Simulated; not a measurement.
# Band structures of ZnBr₂ and CdBr₂

ZnBr₂ and CdBr₂ in single layers of one structure, both computed with PBE. They differ in one element alone, Zn and Cd, which stand in one column of the periodic table. Each panel has its zero at its own valence-band top.

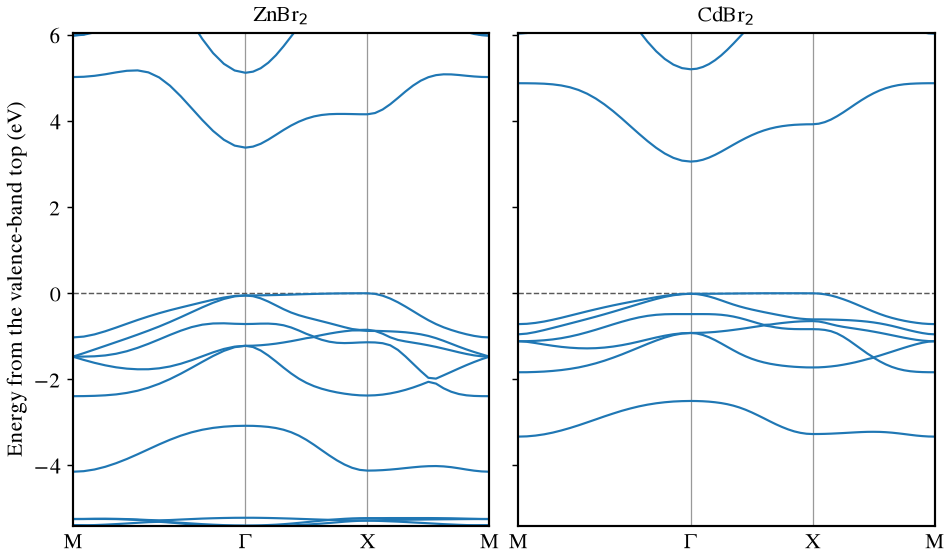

```
compound  a (Å)  gap on the path (eV)      kind                                     valence top  conduction bottom
   ZnBr₂   3.91                  3.38  indirect                                               X                  Γ
   CdBr₂   4.21                  3.06  indirect  between X and Γ (about 40 % of the way from X)                  Γ
```

From ZnBr₂ to CdBr₂ the gap falls, from 3.38 to 3.06 eV. Both gaps are indirect on this path. Spin–orbit coupling is left out, which matters most for the heaviest of them.

Measured cost of the runs behind these results (SCF and bands, PBE, 3 atoms, k-mesh 6×6×1, cutoff 420 eV), on shared hosts:

| formula | hardware | wall time |
| --- | --- | --- |
| ZnBr2 | 4 threads of Arm Neoverse V1 | 4.3 s |
| CdBr2 | 4 threads of Intel Xeon Platinum 8259CL at 2.50GHz (Skylake/Cascade Lake) | 5.5 s |
